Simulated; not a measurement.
## Field-gradient calculation of Mg$_{2}$Al$_{3}$MoS$_{8}$

The run: field-gradient calculation of Mg$_{2}$Al$_{3}$MoS$_{8}$ (R-3m, 14 atoms in the cell). Method and program: DFT, PBE, plane waves, PAW, spin-polarised.

The structure derives from a Materials Project entry. Figures and captions count atoms from 1; the log counts them from 0 in places.

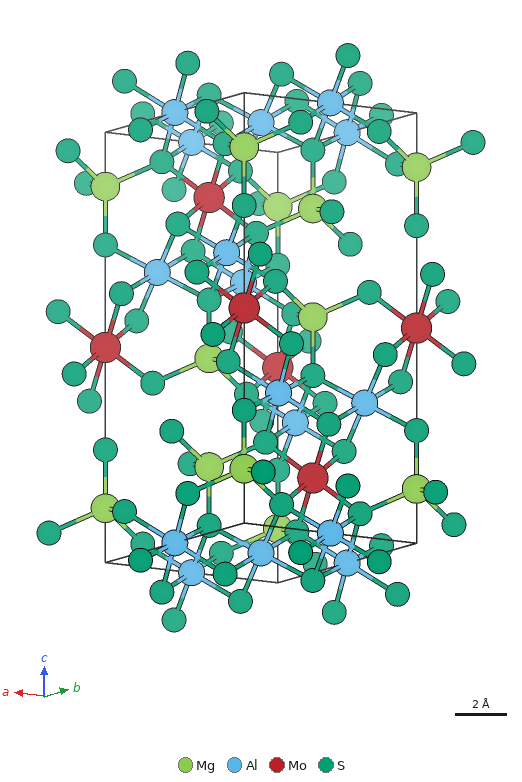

*The structure (ball-and-stick view of the cell 3 times as large as that of the calculation, set on its symmetry axes, seen at an oblique angle; bonded neighbours outside the cell are drawn too).*

Near neighbours in the crystal (not all of them lie inside the picture): Mg has 4 S at 2.44 to 2.46 Å; Al has 6 S at 2.44 to 2.46 Å; Mo has 6 S at 2.50 Å; S has 2 Al at 2.44 Å, 1 Mg at 2.44 Å and 1 Mo at 2.50 Å; S has 3 Al at 2.46 Å and 1 Mg at 2.46 Å.

## Input file
```yaml
crystal:
  lattice:
    - [3.6206484406, 2.0903823518, 6.0268280002]
    - [-3.6206484406, 2.0903823518, 6.0268280002]
    - [0.0, -4.1807647037, 6.0268280002]
  atoms:
    - { symbol: Mg, position: [0.12617267, 0.12617267, 0.12617267] }
    - { symbol: Mg, position: [0.87382733, 0.87382733, 0.87382733] }
    - { symbol: Al, position: [0.0, 0.5, 0.5] }
    - { symbol: Al, position: [0.5, 0.0, 0.5] }
    - { symbol: Al, position: [0.5, 0.5, 0.0] }
    - { symbol: Mo, position: [0.5, 0.5, 0.5], spin: 2.0 }
    - { symbol: S, position: [0.71397, 0.258233, 0.258233] }
    - { symbol: S, position: [0.741767, 0.28603, 0.741767] }
    - { symbol: S, position: [0.738023, 0.738023, 0.738023] }
    - { symbol: S, position: [0.741767, 0.741767, 0.28603] }
    - { symbol: S, position: [0.261977, 0.261977, 0.261977] }
    - { symbol: S, position: [0.258233, 0.258233, 0.71397] }
    - { symbol: S, position: [0.28603, 0.741767, 0.741767] }
    - { symbol: S, position: [0.258233, 0.71397, 0.258233] }
magnetization:
  spin_polarized: true
kpoints:
  mp_grid: { grid: [5, 5, 5], shift: [0.5, 0.5, 0.5] }
scf:
  occupations: { method: fermi_dirac, width: 0.02 }
  n_extra_bands: 8
hamiltonian:
  xc: pbe
  pseudopotentials: { kind: paw }
output:
  forces: true
  stress: true
  populations: true
  efg:
    quadrupole_moments_barn: { Mg: 0.1994, Al: 0.1466, Mo: -0.022, S: -0.0694 }
    contact_densities: true
```

Machine: 1 thread of Arm Neoverse V1, 24 GiB of memory available, shared host.

Command:
```bash
dft run input.yaml --threads 1 --pin off --max-ram 3072MiB --backend cpu --events-out ev --progress --plain --runs-dir out
```

## What the program printed
```
Warning: the band count 54 (scf.n_extra_bands) hosts the net moment |M| = 2.0000 μB (N_el = 91) but caps the reachable moment at 2·n_bands − N_el = 17.0000 μB, below the 61 bands that the automatic rule leaves for it — a moment growing past the seed, or the majority channel's smearing tail, pins there with fewer empty majority states than that count leaves; raise or omit scf.n_extra_bands unless the cap is intended
scf.n_extra_bands = 8 over 46 filled bands (N_el = 91.0): the run solves 54 bands
Mo: output.efg is read without spin–orbit coupling, which moves field gradients at and beside such atoms by some per cent and up to a factor of two; PAW files take it under magnetization.noncollinear and magnetization.spin_orbit
Engine: dft, aarch64-unknown-linux-gnu
Pseudopotentials: kind: paw
Pseudopotential: Mg, paw, valence charge 10, recommended cutoff 420 eV (normal), Mg.paw
Pseudopotential: Al, paw, valence charge 3, recommended cutoff 420 eV (normal), Al.paw
Pseudopotential: Mo, paw, valence charge 14, recommended cutoff 420 eV (normal), Mo.paw
Pseudopotential: S, paw, valence charge 6, recommended cutoff 420 eV (normal), S.paw
Functional definition: PBE
  parameter kappa = 0.804
  parameter beta = 0.06672455060314922
  exchange = pbe_x(kappa = kappa, mu = beta*pi^2/3)
  correlation = pbe_c(beta = beta)
Crystal: 14 atoms, lattice volume = 273.686 Å³
Basis set: ecut = 420 eV, 5319 PW (Γ), exchange–correlation on 100×100×100 points (8 copies of the dense FFT grid, shifted against one another)
Bands: 54, of which v1, the nominal top of the filled ones, is band 46 counted from 1 (45 counted from 0)
Symmetry: 12 space group operations
Space group: R-3m (ITA 166), of the structure as read, at distance tolerance 6.5e-5 Å
Magnetic group: BNS 166.97 (UNI 1327), of the structure as read, at distance tolerance 6.5e-5 Å
k-points: 19 of 125
Non-local potential: Mg, projectors of the file, l = 0: 3, l = 1: 2, l = 2: 1
Non-local potential: Al, projectors of the file, l = 0: 2, l = 1: 2, l = 2: 1
Non-local potential: Mo, projectors of the file, l = 0: 3, l = 1: 2, l = 2: 2, l = 3: 1
Non-local potential: S, projectors of the file, l = 0: 2, l = 1: 2, l = 2: 2
PAW form: soft (Blöchl's): semilocal exchange-correlation on the pseudo side does not see the compensation charge
PAW one-centre angular grid: Mg, 110 points (default); XC on 64 Gauss nodes
PAW one-centre angular grid: Al, 110 points (default); XC on 64 Gauss nodes
PAW one-centre angular grid: Mo, 590 points (default); XC on 64 Gauss nodes
PAW one-centre angular grid: S, 110 points (default); XC on 64 Gauss nodes
Initial density: superposition of atomic densities (chi_scale 0.1, normalization cell, long waves kept (reshape's long-wave potential 0.09 eV rms))
Starting moments: Σ|m| = 2 μB on 1 of 14 sites
Initial wavefunctions: pseudopotential atomic-orbital guess
Functional: x = pbe(κ = 0.804, μ = 0.2195149727645171), c = pbe(β = 0.06672455060314922)
SCF iter   1: F=—  HF=-17648.609343 eV  |F-HF|=—  |Δ(HF+E_count)|=         —  Δρ=2.65e-2 (↑2.40e-2 ↓2.65e-2)  dr2=7.80e0  dr2_m=2.24e-1  M=3.000 μB ∫|m|=3.143 μB  β_m=0.30  ethr=3.10e-3  ⟨swp⟩=9.5  Hψ=9579  notcnv=0
Mixer restart at iter 1: flushing history
preconditioner: auto → Resta (q_TF=auto, 2.271 Å⁻¹)  ε∞=5.4  [insulator: Δε(μ)=0.211 eV  Ē_g=8.737 eV  σ=0.020 eV  W_gap=0.99  n_scr=58 (ndim 8)  ℏωp=18.4 eV  f_vac=0.000  D(μ)=0.02/eV (n_scr^D=0)  ε∞_Penn≈5.4]
spin=Collinear: Resta preconditioning applied to the charge; magnetization (m = ρ↑ − ρ↓) channel mixes plain (no charge-response kernel on spin).
SCF iter   2: F=—  HF=-17647.940315 eV  |F-HF|=—  |Δ(HF+E_count)|=   6.69e-1  Δρ=1.82e-2 (↑1.69e-2 ↓1.82e-2)  dr2=2.86e0  dr2_m=1.68e-1  M=3.000 μB ∫|m|=3.162 μB  β_m=0.54  ethr=3.10e-3  ⟨swp⟩=3.2  Hψ=3654  notcnv=0  defer=108
SCF iter   3: F=—  HF=-17647.411034 eV  |F-HF|=—  |Δ(HF+E_count)|=   5.29e-1  Δρ=5.37e-3 (↑5.37e-3 ↓4.91e-3)  dr2=2.21e-1  dr2_m=1.59e-2  M=3.000 μB ∫|m|=3.248 μB  β_m=0.71  ethr=3.10e-3  ⟨swp⟩=3.6  Hψ=3841  notcnv=0  defer=108
SCF iter   4: F=—  HF=-17647.415994 eV  |F-HF|=—  |Δ(HF+E_count)|=   4.96e-3  Δρ=8.86e-4 (↑8.65e-4 ↓8.86e-4)  dr2=1.32e-2  dr2_m=1.18e-4  M=3.000 μB ∫|m|=3.290 μB  β_m=0.85  ethr=2.43e-4  ⟨swp⟩=2.9  Hψ=3780  notcnv=0  defer=118
SCF iter   5: F=—  HF=-17647.422539 eV  |F-HF|=—  |Δ(HF+E_count)|=   6.55e-3  Δρ=2.85e-4 (↑2.85e-4 ↓2.56e-4)  dr2=1.31e-3  dr2_m=1.93e-5  M=3.000 μB ∫|m|=3.293 μB  β_m=0.93  ethr=1.45e-5  ⟨swp⟩=2.3  Hψ=3200  notcnv=0  defer=118
SCF iter   6: F=—  HF=-17647.423922 eV  |F-HF|=—  |Δ(HF+E_count)|=   1.38e-3  Δρ=9.14e-5 (↑8.78e-5 ↓9.14e-5)  dr2=1.29e-4  dr2_m=9.31e-7  M=3.000 μB ∫|m|=3.293 μB  β_m=0.96  ethr=1.44e-6  ⟨swp⟩=2.0  Hψ=3328  notcnv=0  defer=119
SCF iter   7: F=—  HF=-17647.424082 eV  |F-HF|=—  |Δ(HF+E_count)|=   1.60e-4  Δρ=2.19e-5 (↑2.19e-5 ↓1.97e-5)  dr2=6.07e-6  dr2_m=4.91e-8  M=3.000 μB ∫|m|=3.293 μB  β_m=0.98  ethr=1.42e-7  ⟨swp⟩=2.0  Hψ=3379  notcnv=0  defer=119
SCF iter   8: F=—  HF=-17647.423997 eV  |F-HF|=—  |Δ(HF+E_count)|=   8.51e-5  Δρ=7.89e-6 (↑7.89e-6 ↓7.78e-6)  dr2=1.11e-6  dr2_m=3.52e-9  M=3.000 μB ∫|m|=3.293 μB  β_m=0.99  ethr=6.67e-9  ⟨swp⟩=2.0  Hψ=3781  notcnv=0  defer=119
SCF iter   9: F=—  HF=-17647.423997 eV  |F-HF|=—  |Δ(HF+E_count)|=   8.84e-7  Δρ=1.95e-6 (↑1.95e-6 ↓1.93e-6)  dr2=4.05e-8  dr2_m=2.93e-10  M=3.000 μB ∫|m|=3.293 μB  β_m=1.00  ethr=1.22e-9  ⟨swp⟩=2.0  Hψ=3778  notcnv=0  defer=119
SCF iter  10: F=-17647.423998 eV  HF=-17647.423998 eV  |F-HF|=1.32e-8  |Δ(HF+E_count)|=   6.86e-8  Δρ=8.82e-7 (↑8.82e-7 ↓7.78e-7)  dr2=1.71e-8  dr2_m=4.39e-11  M=3.000 μB ∫|m|=3.293 μB  ethr=4.45e-11  ⟨swp⟩=10.7  Hψ=9071  notcnv=0
SCF 1 converged in 10 iterations: F = -17647.423998 eV  dr2 = 1.71e-8
  greatest PAW one-centre occupation: 1.000 electrons in one spin orbital (limit 2), on the Mg atom at site 1 (counted from 0), in its partial waves of l = 0
```

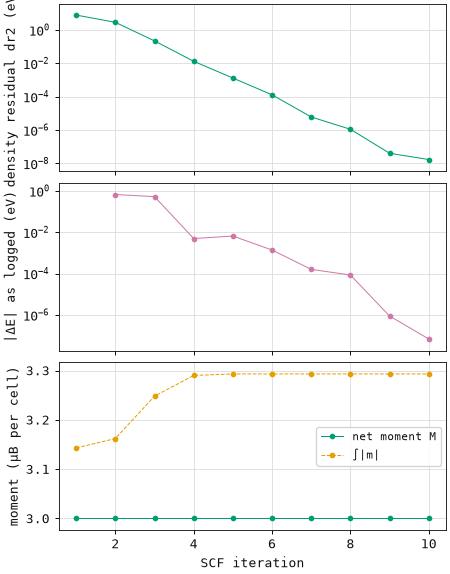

*Convergence of the self-consistent field: density residual dr2, size of the energy change and magnetic moment against the SCF iteration.*

The residual falls at every step. The net moment stays at 3.0 μB per cell.

```
SCF converged after 10 iterations
Magnetization: 3.0000 μB (47.0000 up, 44.0000 down)
Absolute magnetization: 3.2920 μB (∫|ρ↑−ρ↓|, with the PAW one-centre terms)
Spin contamination: 0.0187 ħ² per cell (⟨S²⟩ above its minimum at these occupations)
Per-site moments (μB) at R_I (Å): [(0.00844258651070214, 1.0082313762641724), (0.008442586510702156, 1.0082313762641721), (0.028048963346487016, 1.005846499952032), (0.02804896334648676, 1.005846499952032), (0.02804896334648671, 1.005846499952032), (1.9090557438540245, 1.03287034081551), (0.003351210417826829, 1.005846499952032), (0.0033512104178266685, 1.005846499952032), (0.029105023203669943, 1.0128558065080966), (0.003351210417826504, 1.005846499952032), (0.02910502320367005, 1.0128558065080961), (0.0033512104178267475, 1.005846499952032), (0.0033512104178266573, 1.005846499952032), (0.003351210417826724, 1.005846499952032)]
Free energy (F): -17647.423998 eV
Harris-Foulkes:  -17647.423998 eV  (|F-HF|=1.32e-8)
Internal energy: -17647.423998 eV  (E = F + TS)
E sigma→0 (E₀):  -17647.423998 eV
Fermi energy:    7.098399 eV
--- Per-component energies (eV) ---
  E_band       = -895.935334
  E_kinetic    = 1528.420804
  E_local      = -6157.487960  (includes V_loc(G=0)·N_el)
  E_nonlocal   = 588.862382
  E_hartree    = 2246.338890
  E_xc         = -1143.317409
  E_vxc        = -1097.974575  (∫ρ·V_xc dr)
  E_paw        = -9990.594518  (= ΣΔE_a)
  E_vpaw       = -250.439898  (= ΣTr[D̂ρ^β])
  E_aug_tail   = 0.000048  (compensation charges beyond the density's cutoff)
  E_ewald      = -4719.646234
  E_smearing   = -0.000000  (= −TS)
  E_closure    = 0.000000  (closes the sum)
  Σ components = -17647.423998   (vs F -17647.423998, Δ=0.00e0)
--- Forces (eV/Å), atoms counted from 1 ---
  atom   1  Mg     0.00000000    -0.00000000     0.03004687
  atom   2  Mg    -0.00000000     0.00000000    -0.03004687
  atom   3  Al     0.00000000     0.00000000     0.00000000
  atom   4  Al     0.00000000     0.00000000     0.00000000
  atom   5  Al     0.00000000     0.00000000    -0.00000000
  atom   6  Mo     0.00000000     0.00000000     0.00000000
  atom   7  S     -0.01501123    -0.00866674     0.03847580
  atom   8  S     -0.01501123     0.00866674    -0.03847580
  atom   9  S      0.00000000    -0.00000000     0.02244630
  atom  10  S     -0.00000000    -0.01733348    -0.03847580
  atom  11  S     -0.00000000     0.00000000    -0.02244630
  atom  12  S      0.00000000     0.01733348     0.03847580
  atom  13  S      0.01501123     0.00866674    -0.03847580
  atom  14  S      0.01501123    -0.00866674     0.03847580
  max |Σ_I F_I| component: 1.39e-17 eV/Å
--- Stress (GPa, compression-positive) ---
        0.040851       0.000000      -0.000000
        0.000000       0.040851       0.000000
       -0.000000       0.000000      -0.005174
  P = ⅓ Tr σ = 0.0255 GPa (0.255 kbar)
--- PAW observables at the nuclei: V_zz in 10²¹ V/m², potentials from the cell's mean, atoms counted from 1 ---
  atom   1  Mg V_zz =    -0.204672   η = 0.0000   by run symmetry: allowed   C_q = -0.9868 MHz
            electrostatic potential = -1101.220088 V   contact ρ = 7798.092092 e/Å³   contact ρ_s (e/Å³): all electrons +0.196382, valence +0.195272
  atom   2  Mg V_zz =    -0.204672   η = 0.0000   by run symmetry: allowed   C_q = -0.9868 MHz
            electrostatic potential = -1101.220088 V   contact ρ = 7798.092092 e/Å³   contact ρ_s (e/Å³): all electrons +0.196382, valence +0.195272
  atom   3  Al V_zz =    -0.306029   η = 0.6628   by run symmetry: allowed   C_q = -1.0848 MHz
            electrostatic potential = -1226.501835 V   contact ρ = 10081.417361 e/Å³   contact ρ_s (e/Å³): all electrons +0.945972, valence +0.950359
  atom   4  Al V_zz =    -0.306029   η = 0.6628   by run symmetry: allowed   C_q = -1.0848 MHz
            electrostatic potential = -1226.501835 V   contact ρ = 10081.417361 e/Å³   contact ρ_s (e/Å³): all electrons +0.945972, valence +0.950359
  atom   5  Al V_zz =    -0.306029   η = 0.6628   by run symmetry: allowed   C_q = -1.0848 MHz
            electrostatic potential = -1226.501835 V   contact ρ = 10081.417362 e/Å³   contact ρ_s (e/Å³): all electrons +0.945971, valence +0.950359
  atom   6  Mo V_zz =    -2.373645   η = 0.0000   by run symmetry: allowed   C_q = +1.2627 MHz
            electrostatic potential = -6347.393692 V   contact ρ = 595243.869932 e/Å³   contact ρ_s (e/Å³): all electrons -3.911936, valence -0.983522
  atom   7  S  V_zz =    -0.963343   η = 0.5899   by run symmetry: allowed   C_q = +1.6166 MHz
            electrostatic potential = -1633.047118 V   contact ρ = 19765.051444 e/Å³   contact ρ_s (e/Å³): all electrons -0.110517, valence -0.108101
  atom   8  S  V_zz =    -0.963343   η = 0.5899   by run symmetry: allowed   C_q = +1.6166 MHz
            electrostatic potential = -1633.047118 V   contact ρ = 19765.051444 e/Å³   contact ρ_s (e/Å³): all electrons -0.110517, valence -0.108101
  atom   9  S  V_zz =    -0.565162   η = 0.0000   by run symmetry: allowed   C_q = +0.9484 MHz
            electrostatic potential = -1633.136292 V   contact ρ = 19765.279515 e/Å³   contact ρ_s (e/Å³): all electrons +0.225442, valence +0.230378
  atom  10  S  V_zz =    -0.963343   η = 0.5899   by run symmetry: allowed   C_q = +1.6166 MHz
            electrostatic potential = -1633.047118 V   contact ρ = 19765.051444 e/Å³   contact ρ_s (e/Å³): all electrons -0.110517, valence -0.108101
  atom  11  S  V_zz =    -0.565162   η = 0.0000   by run symmetry: allowed   C_q = +0.9484 MHz
            electrostatic potential = -1633.136292 V   contact ρ = 19765.279515 e/Å³   contact ρ_s (e/Å³): all electrons +0.225442, valence +0.230378
  atom  12  S  V_zz =    -0.963343   η = 0.5899   by run symmetry: allowed   C_q = +1.6166 MHz
            electrostatic potential = -1633.047118 V   contact ρ = 19765.051444 e/Å³   contact ρ_s (e/Å³): all electrons -0.110517, valence -0.108101
  atom  13  S  V_zz =    -0.963343   η = 0.5899   by run symmetry: allowed   C_q = +1.6166 MHz
            electrostatic potential = -1633.047118 V   contact ρ = 19765.051444 e/Å³   contact ρ_s (e/Å³): all electrons -0.110517, valence -0.108101
  atom  14  S  V_zz =    -0.963343   η = 0.5899   by run symmetry: allowed   C_q = +1.6166 MHz
            electrostatic potential = -1633.047118 V   contact ρ = 19765.051444 e/Å³   contact ρ_s (e/Å³): all electrons -0.110517, valence -0.108101
--- Band table (eV; the first three rows and the last of 38) ---
  k-point 0 ↑: bands = ["-68.8504", "-68.8504", "-54.7083", "-35.6098", "-35.6098", "-35.6096", "-35.6096", "-35.5997", "-35.5996", "-28.9138", "-28.8672", "-28.8672", "-7.4500", "-6.1323", "-5.7816", "-5.7238", "-5.7238", "-5.6162", "-5.6162", "-5.3264", "0.1068", "0.1068", "0.2451", "1.1071", "1.3610", "1.5960", "1.5960", "3.2033", "3.2033", "3.3527", "3.3527", "3.7707", "3.9434", "4.3084", "4.3084", "4.4510", "4.7635", "4.7635", "4.8396", "4.8396", "5.3096", "5.4586", "5.6287", "5.6287", "6.1114", "6.4031", "6.4031", "8.3779", "8.3779", "8.9980", "9.9596", "9.9596", "10.2614", "10.4732"]
  k-point 1 ↑: bands = ["-68.8504", "-68.8504", "-54.7083", "-35.6098", "-35.6097", "-35.6097", "-35.6096", "-35.5997", "-35.5996", "-28.9138", "-28.8672", "-28.8672", "-7.3333", "-6.2717", "-5.8544", "-5.8034", "-5.7466", "-5.5742", "-5.5375", "-5.3642", "0.2115", "0.3787", "0.5381", "1.2307", "1.6010", "1.6652", "1.7795", "2.8555", "2.9966", "3.2506", "3.3017", "3.5669", "3.8788", "3.9493", "4.1455", "4.4824", "4.4856", "4.6508", "4.7102", "4.8006", "4.9869", "5.0972", "5.4320", "5.6379", "6.2483", "6.3706", "6.4944", "8.7228", "8.9058", "9.5507", "9.6491", "9.8268", "10.6147", "10.6429"]
  k-point 2 ↑: bands = ["-68.8504", "-68.8504", "-54.7083", "-35.6098", "-35.6097", "-35.6097", "-35.6096", "-35.5997", "-35.5996", "-28.9138", "-28.8672", "-28.8672", "-7.1028", "-6.5819", "-5.8858", "-5.8579", "-5.7240", "-5.5248", "-5.4877", "-5.4545", "0.4098", "0.8219", "0.9117", "1.3624", "1.8666", "2.0246", "2.1736", "2.4140", "2.5142", "3.0535", "3.1802", "3.2557", "3.5040", "3.6797", "4.0179", "4.0191", "4.3565", "4.5079", "4.5779", "4.7303", "4.7568", "4.9295", "5.3171", "5.5349", "6.3699", "6.3828", "6.4938", "9.3473", "9.4161", "9.6397", "10.1160", "10.1604", "10.3269", "10.6461"]
  k-point 18 ↓: bands = ["-68.8464", "-68.8464", "-53.2017", "-35.6048", "-35.6048", "-35.6047", "-35.6047", "-35.5960", "-35.5959", "-27.2805", "-27.1711", "-27.1711", "-7.1372", "-6.4151", "-5.8720", "-5.7521", "-5.7521", "-5.5556", "-5.5556", "-5.3162", "0.5249", "0.5249", "1.2551", "1.4138", "1.6112", "1.6112", "2.5075", "2.8914", "2.9811", "2.9811", "3.5352", "3.5989", "3.5989", "4.0038", "4.0038", "4.0749", "4.1590", "4.8503", "4.8503", "5.0775", "5.1632", "5.1632", "5.4234", "5.4234", "7.9174", "8.4067", "8.4067", "9.4333", "9.4333", "9.6628", "10.0873", "10.0873", "10.5286", "10.6204"]
--- Löwdin populations: 14 sites ---
  site symbol       q [e]    m [muB]
     0     Mg      8.5687     0.0100
     1     Mg      8.5687     0.0100
     2     Al      2.5062     0.0529
     3     Al      2.5062     0.0529
     4     Al      2.5062     0.0529
     5     Mo     13.3907     2.6998
     6      S      6.5301    -0.0060
     7      S      6.5301    -0.0060
     8      S      6.5389     0.0426
     9      S      6.5301    -0.0060
    10      S      6.5389     0.0426
    11      S      6.5301    -0.0060
    12      S      6.5301    -0.0060
    13      S      6.5301    -0.0060
  spilling = 0.007638 (of n_electrons = 91.000000)
```

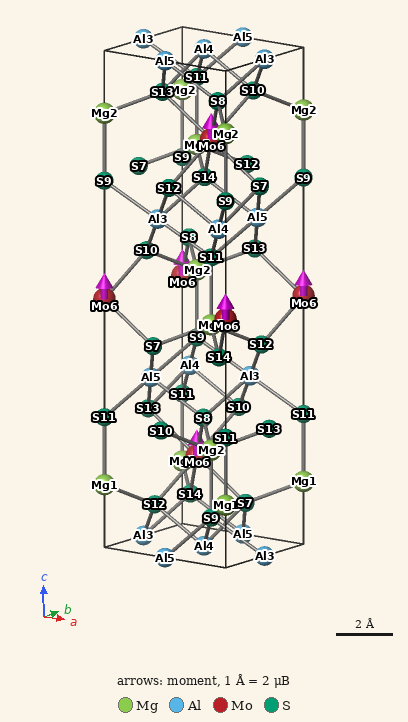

*Magnetic moments of the sites as pink arrows (ball-and-stick view of the cell 3 times as large as that of the calculation, set on its symmetry axes, seen slightly off an axis; atoms are numbered from 1 in the order of the input); small moments hardly show. The run is collinear, so the axis drawn is arbitrary.*

Site moments: Mo6 (1.91 μB). They are counted near the atoms and needn't add up to the moment of the cell.

## Key numbers

| quantity | value |
| --- | --- |
| outcome | converged |
| space group (tolerance 0.01 Å) | R-3m (166) |
| electrons treated | 91 |
| free energy | −17647.4240 eV |
| Fermi energy | 7.098 eV |
| gap on the k-point mesh | 0.82 eV |
| net moment of the cell | 3.00 μB |
| integrated absolute moment | 3.29 μB |
| pressure | 0.03 GPa |
| field gradient V_zz (10²¹ V/m²) | Mg −0.20, Mg −0.20, Al −0.31, Al −0.31, Al −0.31, Mo −2.37, S −0.96, S −0.96 (the first 8 of 14 sites) |
| largest force (length of the vector) | 0.042 eV/Å |
| wall time | 76 s |
| peak memory | 0.85 GiB |

Settings chosen away from the usual ones: kpoints.mp_grid.shift = [0.5, 0.5, 0.5], scf.n_extra_bands = 8. Notes on the run: the field gradients leave out spin–orbit coupling.
